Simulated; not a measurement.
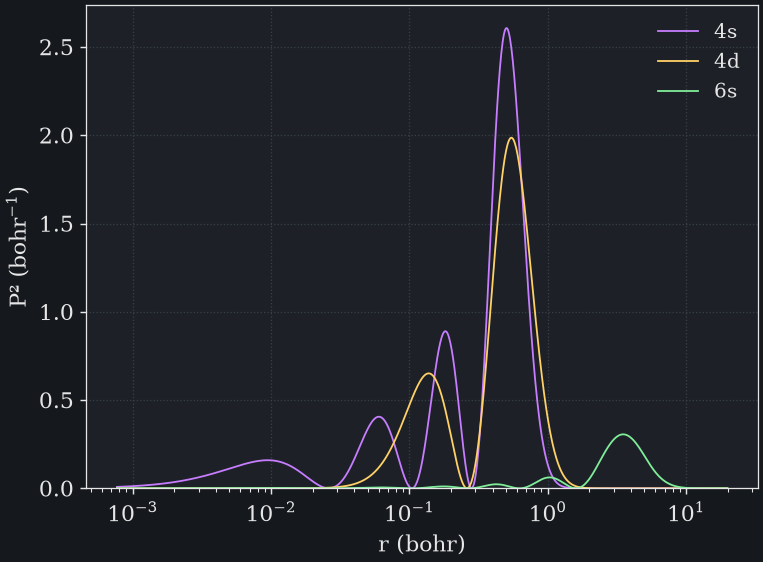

System: a free Tb atom, configuration [Xe] 4f9 6s2. Theory: scalar-relativistic Kohn-Sham, Wu-Cohen GGA, spin-unpolarised, spherical densities, point nucleus (computed with the in-house radial solver).

The plot shows the radial probability densities P² of 4d, 4s and 6s.

### Read the plot.

4s: outer maximum at 0.505 bohr, ⟨r⟩ = 0.541 bohr, 3 nodes, eigenvalue −377.4 eV; 4d: outer maximum at 0.547 bohr, ⟨r⟩ = 0.624 bohr, 1 node, eigenvalue −146.9 eV; 6s: outer maximum at 3.52 bohr, ⟨r⟩ = 4.13 bohr, 5 nodes, eigenvalue −3.73 eV.

Timing: the run behind this took 0.22 s of wall time on one thread (processor not recorded).
